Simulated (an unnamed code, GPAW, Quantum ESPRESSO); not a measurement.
# GaN: valence-band photoemission, part 5 of 8

Wanted: projected DOS of GaN, weighted into photoemission and X-ray emission spectra, at several levels of theory.

unnamed code, Quantum ESPRESSO 7.5 and GPAW 26.7.0; DFT, PBEsol, plane-wave PAW, default files, scalar-relativistic (the session's first sound run).

So far. Step 4 (With LDA): At this level the gap is 1.73 eV on the path. Step 5 (Quantum ESPRESSO: self-consistent run): At this level the gap is 1.68 eV on the k-mesh of the self-consistent run, which can miss the band edges.

## (7) Projected DOS and spectra

Level of this step: DFT, PBEsol, plane waves, ultrasoft GBRV pseudopotentials, scalar-relativistic (Quantum ESPRESSO).

projwfc.x splits the states by atom and shell, which the spectra need, since each shell has its own cross section.

The input, projwfc.in:

```
&projwfc
  prefix = 'pes'
  outdir = './tmp'
  filpdos = 'pes'
  ngauss = 0
  degauss = 0.00735
  DeltaE = 0.05
  Emin = -24.04
  Emax = 23.96
/
```

The run is started by

```
OMP_NUM_THREADS=1 mpirun -n 4 projwfc.x -nk 4 -in projwfc.in > projwfc.out
```

The log of the run:

```text
[banner, memory and clock lines left out]
Program PROJWFC v.7.5 starts

          URL

     ./tmp/pes.save/

     IMPORTANT: XC functional enforced from input :
     Exchange-correlation= PBESOL
                           (   1   4  10   8   0   0   0)
     Any further DFT definition will be discarded
     Please, verify this is what you really want

     G-vector sticks info

     Check: negative core charge=   -0.000002

     Gaussian broadening (read from input): ngauss,degauss=   0    0.007350

     Calling projwave ....

  Problem Sizes
  natomwfc =           16
  nbnd     =           20
  nkstot   =          145
  npwx     =          684
  nkb      =           26

     Atomic states used for projection
     (read from pseudopotential files):

     state #   1: atom   1 (Ga ), wfc  1 (l=1 m= 1)
     state #   2: atom   1 (Ga ), wfc  1 (l=1 m= 2)
     state #   3: atom   1 (Ga ), wfc  1 (l=1 m= 3)
     state #   4: atom   1 (Ga ), wfc  2 (l=2 m= 1)
     state #   5: atom   1 (Ga ), wfc  2 (l=2 m= 2)
     state #   6: atom   1 (Ga ), wfc  2 (l=2 m= 3)
     state #   7: atom   1 (Ga ), wfc  2 (l=2 m= 4)
     state #   8: atom   1 (Ga ), wfc  2 (l=2 m= 5)
     state #   9: atom   1 (Ga ), wfc  3 (l=0 m= 1)
     state #  10: atom   1 (Ga ), wfc  4 (l=1 m= 1)
     state #  11: atom   1 (Ga ), wfc  4 (l=1 m= 2)
     state #  12: atom   1 (Ga ), wfc  4 (l=1 m= 3)
     state #  13: atom   2 (N  ), wfc  1 (l=0 m= 1)
     state #  14: atom   2 (N  ), wfc  2 (l=1 m= 1)
     state #  15: atom   2 (N  ), wfc  2 (l=1 m= 2)
     state #  16: atom   2 (N  ), wfc  2 (l=1 m= 3)

 k =   0.0000000000  0.0000000000  0.0000000000
==== e(   1) =   -81.79374 eV ====
     psi = 0.333*[#   1]+0.333*[#   2]+0.333*[#   3]
    |psi|^2 = 1.000
==== e(   2) =   -81.79374 eV ====
     psi = 0.333*[#   1]+0.333*[#   2]+0.333*[#   3]
    |psi|^2 = 1.000
==== e(   3) =   -81.79374 eV ====
     psi = 0.333*[#   1]+0.333*[#   2]+0.333*[#   3]
    |psi|^2 = 1.000
==== e(   4) =    -5.23305 eV ====
     psi = 0.567*[#  13]+0.432*[#   9]
    |psi|^2 = 0.999
==== e(   5) =    -2.71245 eV ====
     psi = 0.325*[#   5]+0.325*[#   6]+0.325*[#   8]+0.009*[#  14]+0.009*[#  15]
          +0.009*[#  16]
    |psi|^2 = 1.000
==== e(   6) =    -2.71245 eV ====
     psi = 0.325*[#   5]+0.325*[#   6]+0.325*[#   8]+0.009*[#  14]+0.009*[#  15]
          +0.009*[#  16]
    |psi|^2 = 1.000
==== e(   7) =    -2.71245 eV ====
     psi = 0.325*[#   5]+0.325*[#   6]+0.325*[#   8]+0.009*[#  14]+0.009*[#  15]
          +0.009*[#  16]
    |psi|^2 = 1.000
==== e(   8) =    -2.38542 eV ====
     psi = 0.500*[#   4]+0.500*[#   7]
    |psi|^2 = 1.000
==== e(   9) =    -2.38542 eV ====
     psi = 0.500*[#   4]+0.500*[#   7]
    |psi|^2 = 1.000
==== e(  10) =    10.69594 eV ====
     psi = 0.314*[#  14]+0.314*[#  15]+0.314*[#  16]+0.009*[#   5]+0.009*[#   6]
          +0.009*[#   8]+0.007*[#  10]+0.007*[#  11]+0.007*[#  12]
    |psi|^2 = 0.991
==== e(  11) =    10.69594 eV ====
     psi = 0.314*[#  14]+0.314*[#  15]+0.314*[#  16]+0.009*[#   5]+0.009*[#   6]
          +0.009*[#   8]+0.007*[#  10]+0.007*[#  11]+0.007*[#  12]
    |psi|^2 = 0.991
==== e(  12) =    10.69594 eV ====
     psi = 0.314*[#  14]+0.314*[#  15]+0.314*[#  16]+0.009*[#   5]+0.009*[#   6]
          +0.009*[#   8]+0.007*[#  10]+0.007*[#  11]+0.007*[#  12]
    |psi|^2 = 0.991
==== e(  13) =    12.38003 eV ====
     psi = 0.555*[#   9]+0.415*[#  13]
    |psi|^2 = 0.969
==== e(  14) =    20.90771 eV ====
     psi = 0.315*[#  10]+0.315*[#  11]+0.315*[#  12]+0.006*[#  14]+0.006*[#  15]
          +0.006*[#  16]
    |psi|^2 = 0.964
==== e(  15) =    20.90771 eV ====
     psi = 0.315*[#  10]+0.315*[#  11]+0.315*[#  12]+0.006*[#  14]+0.006*[#  15]
          +0.006*[#  16]
    |psi|^2 = 0.964
==== e(  16) =    20.90771 eV ====
     psi = 0.315*[#  10]+0.315*[#  11]+0.315*[#  12]+0.006*[#  14]+0.006*[#  15]
          +0.006*[#  16]
    |psi|^2 = 0.964
[...]
psi = 0.008*[#  13]+0.004*[#   9]
[...]
psi = 0.002*[#  10]+0.002*[#  11]+0.002*[#  12]
[...]
psi = 0.002*[#  10]+0.002*[#  11]+0.002*[#  12]
[...]
psi = 0.002*[#  10]+0.002*[#  11]+0.002*[#  12]
[...]
k =   0.0441941738  0.0441941738 -0.0441941738
[...]
psi = 0.333*[#   1]+0.333*[#   2]+0.333*[#   3]
[...]
psi = 0.333*[#   1]+0.333*[#   2]+0.333*[#   3]
[...]
psi = 0.333*[#   1]+0.333*[#   2]+0.333*[#   3]
[...]
psi = 0.560*[#  13]+0.405*[#   9]+0.009*[#  10]+0.009*[#  11]+0.009*[#  12]
          +0.002*[#   5]+0.002*[#   6]+0.002*[#   8]
[...]
psi = 0.324*[#   5]+0.324*[#   6]+0.324*[#   8]+0.009*[#  14]+0.009*[#  15]
          +0.009*[#  16]
[...]
psi = 0.324*[#   5]+0.324*[#   6]+0.324*[#   8]+0.009*[#  14]+0.009*[#  15]
          +0.009*[#  16]
[...]
psi = 0.322*[#   5]+0.322*[#   6]+0.322*[#   8]+0.009*[#  14]+0.009*[#  15]
          +0.009*[#  16]+0.004*[#   9]+0.001*[#  13]
[...]
psi = 0.499*[#   4]+0.499*[#   7]
[...]
psi = 0.499*[#   4]+0.499*[#   7]
[...]
psi = 0.263*[#  14]+0.263*[#  15]+0.263*[#  16]+0.077*[#  13]+0.076*[#   9]
          +0.008*[#   5]+0.008*[#   6]+0.008*[#   8]+0.007*[#  10]+0.007*[#  11]
          +0.007*[#  12]
[...]
psi = 0.313*[#  14]+0.313*[#  15]+0.313*[#  16]+0.009*[#  10]+0.009*[#  11]
          +0.009*[#  12]+0.009*[#   5]+0.009*[#   6]+0.009*[#   8]
[...]
psi = 0.313*[#  14]+0.313*[#  15]+0.313*[#  16]+0.009*[#  10]+0.009*[#  11]
          +0.009*[#  12]+0.009*[#   5]+0.009*[#   6]+0.009*[#   8]
[...]
+0.013*[#  10]+0.013*[#  11]+0.013*[#  12]
[...]
+0.012*[#  15]+0.012*[#  16]
[...]
+0.008*[#  16]
[...]
+0.008*[#  16]
[...]
psi = 0.002*[#  10]+0.002*[#  11]+0.002*[#  12]
[...]
psi = 0.002*[#  10]+0.002*[#  11]+0.002*[#  12]
[...]
psi = 0.005*[#  13]+0.005*[#   9]
[...]
k =   0.0883883476  0.0883883476 -0.0883883476
[...]
psi = 0.333*[#   1]+0.333*[#   2]+0.333*[#   3]
[...]
psi = 0.333*[#   1]+0.333*[#   2]+0.333*[#   3]
[...]
psi = 0.333*[#   1]+0.333*[#   2]+0.333*[#   3]
[...]
+0.009*[#   5]+0.009*[#   6]+0.009*[#   8]+0.002*[#  14]+0.002*[#  15]
          +0.002*[#  16]
[...]
+0.009*[#  15]+0.009*[#  16]
[...]
k =   0.0883883476  0.0000000000  0.0000000000
[...]
psi = 0.500*[#   4]+0.500*[#   7]
[...]
+0.013*[#  12]+0.009*[#   5]+0.009*[#   6]+0.009*[#   8]
[...]
+0.013*[#  12]+0.009*[#   5]+0.009*[#   6]+0.009*[#   8]
[...]
psi = 0.008*[#  13]+0.004*[#   9]
[...]
k =   0.1325825215  0.0441941738 -0.0441941738
[...]
+0.009*[#  16]+0.003*[#   4]+0.003*[#   7]+0.001*[#   9]
[...]
psi = 0.498*[#   4]+0.498*[#   7]
[...]
+0.020*[#  12]+0.008*[#   5]+0.008*[#   6]+0.008*[#   8]
[...]
psi = 0.003*[#   9]+0.002*[#  10]+0.002*[#  11]+0.002*[#  12]
[...]
k =   0.1767766953  0.0883883476 -0.0883883476
[...]
+0.008*[#  14]+0.008*[#  15]+0.008*[#  16]+0.001*[#   9]
[...]
+0.001*[#  13]+0.001*[#   9]
[...]
psi = 0.009*[#  10]+0.009*[#  11]+0.009*[#  12]+0.005*[#   9]
[...]
psi = 0.005*[#   9]+0.002*[#  13]
[...]
k =   0.2209708691  0.1325825215 -0.1325825215
[...]
+0.003*[#  15]+0.003*[#  16]
[...]
psi = 0.008*[#   9]+0.003*[#  13]
[...]
k =   0.2651650429  0.1767766953 -0.1767766953
[...]
k =   0.3093592168  0.2209708691 -0.2209708691
[...]
+0.006*[#  15]+0.006*[#  16]
[...]
k =   0.3535533906  0.2651650429 -0.2651650429
[...]
+0.009*[#  15]+0.009*[#  16]
[...]
+0.009*[#  15]+0.009*[#  16]
[...]
+0.005*[#  13]+0.004*[#   9]
[...]
psi = 0.009*[#  10]+0.009*[#  11]+0.009*[#  12]+0.006*[#   9]
[...]
psi = 0.003*[#  13]+0.002*[#   9]
[...]
psi = 0.004*[#  10]+0.004*[#  11]+0.004*[#  12]+0.002*[#   9]
[...]
psi = 0.007*[#  13]+0.004*[#   9]
[...]
psi = 0.002*[#  10]+0.002*[#  11]+0.002*[#  12]+0.002*[#  13]
[...]
psi = 0.500*[#   4]+0.500*[#   7]
[...]
+0.028*[#  12]+0.008*[#   5]+0.008*[#   6]+0.008*[#   8]
[...]
psi = 0.004*[#   9]
[...]
psi = 0.008*[#  13]+0.002*[#   9]
[...]
k =   0.2209708691  0.0441941738 -0.0441941738
[...]
+0.005*[#  13]+0.004*[#   9]
[...]
+0.036*[#  12]+0.008*[#   5]+0.008*[#   6]+0.008*[#   8]
[...]
+0.031*[#  16]+0.002*[#  13]
[...]
+0.002*[#  15]+0.002*[#  16]
[...]
k =   0.2651650429  0.0883883476 -0.0883883476
[...]
+0.008*[#  14]+0.008*[#  15]+0.008*[#  16]+0.003*[#   9]
[...]
+0.044*[#  12]+0.007*[#   5]+0.007*[#   6]+0.007*[#   8]
[...]
+0.007*[#  15]+0.007*[#  16]
[...]
+0.001*[#  15]+0.001*[#  16]
[...]
k =   0.3093592168  0.1325825215 -0.1325825215
[...]
+0.002*[#  16]
[...]
+0.007*[#  14]+0.007*[#  15]+0.007*[#  16]+0.002*[#   9]
[...]
+0.010*[#   8]
[...]
+0.049*[#  12]+0.006*[#   5]+0.006*[#   6]+0.006*[#   8]
[...]
+0.067*[#  14]+0.067*[#  15]+0.067*[# 
[... cut ...]
[...]
+0.001*[#   8]
[...]
k =  -0.2209708691 -0.3977475644  0.5745242597
[...]
+0.001*[#   8]
[...]
k =  -0.1767766953 -0.3535533906  0.5303300859
[...]
+0.002*[#   4]+0.002*[#   7]
[...]
+0.001*[#   8]
[...]
+0.054*[#  16]
[...]
+0.005*[#  16]+0.004*[#  13]
[...]
+0.007*[#  16]+0.006*[#   9]
[...]
+0.008*[#  16]+0.005*[#  13]
[...]
k =   0.4419417382  0.1767766953 -0.0000000000
[...]
psi = 0.333*[#   1]+0.333*[#   2]+0.333*[#   3]
[...]
psi = 0.333*[#   1]+0.333*[#   2]+0.333*[#   3]
[...]
+0.003*[#  14]+0.003*[#  15]+0.003*[#  16]+0.001*[#   9]
[...]
+0.030*[#  15]+0.030*[#  16]
[...]
+0.002*[#  15]+0.002*[#  16]
[...]
k =  -0.2209708691 -0.4861359121  0.6629126074
[...]
psi = 0.333*[#   1]+0.333*[#   2]+0.333*[#   3]
[...]
psi = 0.333*[#   1]+0.333*[#   2]+0.333*[#   3]
[...]
psi = 0.333*[#   1]+0.333*[#   2]+0.333*[#   3]
[...]
+0.006*[#  14]+0.006*[#  15]+0.006*[#  16]+0.001*[#   9]
[...]
+0.082*[#  12]+0.059*[#   9]+0.008*[#  13]+0.003*[#   5]+0.003*[#   6]
[...]
+0.073*[#  12]+0.008*[#   9]+0.004*[#   5]+0.004*[#   6]+0.004*[#   8]
[...]
+0.072*[#  15]+0.072*[#  16]+0.038*[#   9]+0.001*[#   5]+0.001*[#   6]
          +0.001*[#   8]
[...]
+0.005*[#  15]+0.005*[#  16]
[...]
+0.002*[#  16]+0.001*[#  13]
[...]
k =  -0.1767766953 -0.4419417382  0.6187184335
[...]
psi = 0.333*[#   1]+0.333*[#   2]+0.333*[#   3]
[...]
psi = 0.333*[#   1]+0.333*[#   2]+0.333*[#   3]
[...]
psi = 0.333*[#   1]+0.333*[#   2]+0.333*[#   3]
[...]
+0.046*[#  11]+0.046*[#  12]+0.039*[#   9]+0.006*[#  14]+0.006*[#  15]
          +0.006*[#  16]+0.004*[#   4]+0.004*[#   7]
[...]
+0.045*[#  11]+0.045*[#  12]+0.037*[#  13]+0.003*[#   5]+0.003*[#   6]
          +0.003*[#   8]+0.002*[#   4]+0.002*[#   7]
    |psi|^2 = 0.999
==== e(  11) =     7.28890 eV ====
     psi = 0.217*[#  14]+0.217*[#  15]+0.217*[#  16]+0.082*[#  10]+0.082*[#  11]
          +0.082*[#  12]+0.069*[#   9]+0.016*[#  13]+0.004*[#   4]+0.004*[#   7]
          +0.003*[#   5]+0.003*[#   6]+0.003*[#   8]
    |psi|^2 = 0.998
==== e(  12) =     8.49959 eV ====
     psi = 0.245*[#  14]+0.245*[#  15]+0.245*[#  16]+0.080*[#  10]+0.080*[#  11]
          +0.080*[#  12]+0.005*[#   9]+0.003*[#   5]+0.003*[#   6]+0.003*[#   8]
          +0.002*[#   4]+0.002*[#   7]+0.001*[#  13]
    |psi|^2 = 0.997
==== e(  13) =    16.63235 eV ====
     psi = 0.166*[#  10]+0.166*[#  11]+0.166*[#  12]+0.096*[#  13]+0.080*[#  14]
          +0.080*[#  15]+0.080*[#  16]+0.044*[#   9]+0.001*[#   5]+0.001*[#   6]
          +0.001*[#   8]
    |psi|^2 = 0.881
==== e(  14) =    18.27866 eV ====
     psi = 0.439*[#   9]+0.105*[#  14]+0.105*[#  15]+0.105*[#  16]+0.051*[#  10]
          +0.051*[#  11]+0.051*[#  12]+0.038*[#  13]
    |psi|^2 = 0.946
==== e(  15) =    20.39436 eV ====
     psi = 0.135*[#  10]+0.135*[#  11]+0.135*[#  12]+0.086*[#  13]+0.082*[#   9]
          +0.042*[#  14]+0.042*[#  15]+0.042*[#  16]
    |psi|^2 = 0.699
==== e(  16) =    22.77393 eV ====
     psi = 0.194*[#  10]+0.194*[#  11]+0.194*[#  12]+0.058*[#  14]+0.058*[#  15]
          +0.058*[#  16]+0.014*[#   9]+0.009*[#  13]
    |psi|^2 = 0.779
==== e(  17) =    25.39612 eV ====
     psi = 0.096*[#  10]+0.096*[#  11]+0.096*[#  12]+0.027*[#  14]+0.027*[#  15]
          +0.027*[#  16]+0.023*[#  13]+0.011*[#   9]
    |psi|^2 = 0.405
==== e(  18) =    30.19602 eV ====
     psi = 0.018*[#  10]+0.018*[#  11]+0.018*[#  12]+0.008*[#  13]+0.004*[#  14]
          +0.004*[#  1
```

Hardware: 4 MPI ranks of INTEL XEON PLATINUM 8581C at 2.10GHz (Emerald Rapids), shared host.

Numbers from this step:

```yaml
gap_from_the_dos_mesh: 1.684 eV
share_of_occupied_states_in_no_projected_shell: 0.001 of the occupied states in the window
```

This run's widths, added to any smearing of the DOS itself: Gaussian 0.2 eV, Lorentzian 0.1 eV. The intensity by binding energy, zero at the valence-band maximum; values in % of the maximum within 13 eV:

| binding energy (eV) | 21.2 eV | 60 eV | 100 eV | 1486.7 eV | 5414.7 eV |
| --- | --- | --- | --- | --- | --- |
| 0 | 12.7 | 1.17 | 0.337 | 0.0912 | 0.160 |
| 2 | 90.1 | 8.16 | 2.33 | 0.974 | 3.26 |
| 4 | 43.8 | 4.09 | 1.24 | 0.843 | 3.55 |
| 6 | 74.8 | 7.28 | 2.23 | 2.43 | 17.1 |
| 8 | 0.509 | 0.116 | 0.0798 | 0.0801 | 0.162 |
| 10 | 0.163 | 0.227 | 0.206 | 0.212 | 0.277 |
| 12 | - | 7.79 | 7.07 | 7.58 | 11.4 |
| 14 | - | 2.56 | 2.50 | 2.52 | 2.74 |
| 16 | - | 0.541 | 0.429 | 0.539 | 1.45 |

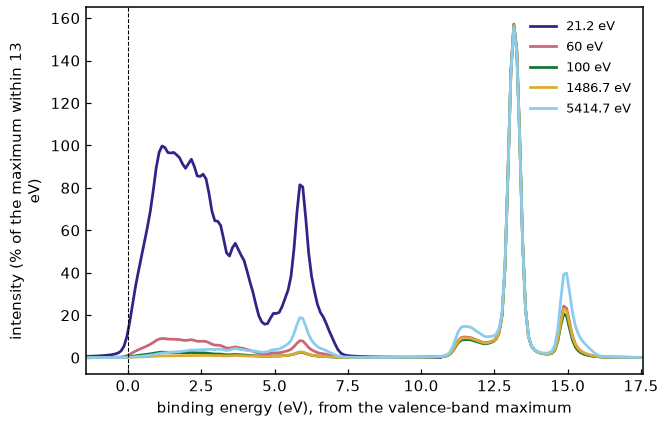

Intensity against binding energy.

Maxima picked by a test of local sharpness, so broad peaks and shoulders can be missing; peaks within 0.45 eV of a curve's cut are left out. Valence peaks, by row:

| photon energy (eV) | binding energy (eV) | height (% of the maximum within 13 eV) | main shell | its share (%) |
| --- | --- | --- | --- | --- |
| 21.2 | 5.886 | 83.32 | N 2p | 98.04 |
| 21.2 | 3.636 | 54.1 | N 2p | 95.72 |
| 21.2 | 2.586 | 86.45 | N 2p | 96.38 |
| 21.2 | 2.136 | 93.6 | N 2p | 96.94 |
| 21.2 | 1.536 | 96.85 | N 2p | 97.67 |
| 21.2 | 1.186 | 100 | N 2p | 98.12 |
| 60 | 14.89 | 25.13 | Ga 3d | 67.88 |
| 60 | 13.19 | 158.5 | Ga 3d | 99.01 |
| 60 | 11.44 | 9.734 | Ga 3d | 73.62 |
| 60 | 5.886 | 8.16 | N 2p | 88.75 |
| 60 | 3.636 | 5.06 | N 2p | 90.74 |
| 100 | 14.89 | 21.32 | Ga 3d | 80.37 |
| 100 | 13.19 | 158.1 | Ga 3d | 99.71 |
| 100 | 11.49 | 8.521 | Ga 3d | 85.06 |
| 1487 | 14.89 | 23.8 | Ga 3d | 71.93 |
| 1487 | 13.19 | 157.8 | Ga 3d | 99.81 |
| 1487 | 11.49 | 9.318 | Ga 3d | 77.72 |
| 5415 | 14.94 | 41.28 | N 2s | 41.58 |
| 5415 | 13.19 | 156.9 | Ga 3d | 99 |
| 5415 | 11.49 | 14.76 | Ga 3d | 48.4 |
| 5415 | 5.886 | 19.28 | Ga 4s | 90.77 |
| 5415 | 3.636 | 4.305 | Ga 4s | 53.7 |

Spectra as before, but with a recipe of its own (widths, and in some runs the light), which changes peak heights and what is resolved: Gaussian 0.2 eV, Lorentzian 0.1 eV plus 0 times the binding energy, unpolarised light, analyser at 54.7°, Fermi edge at 77 K; some photon energies differ too.

[end of part 5 of 8]

[Logs are printed without paths, hosts, clocks, repeated set-up lines and the standing remarks that a program may print on its own settings, such as how far it seeks lower states.]

[Hosts, paths, dates, database ids (printed as entryN), source tags and the programs' standing remarks are cut or masked in the printed files.]

[Maps of the electrostatic potential energy from the unnamed code leave out the sawtooth potential of an applied field or a dipole correction, so their vacuum need not be flat; work functions include it.]

[Peak lists hold at most the 14 tallest peaks of each spectrum; further lines can be left out.]
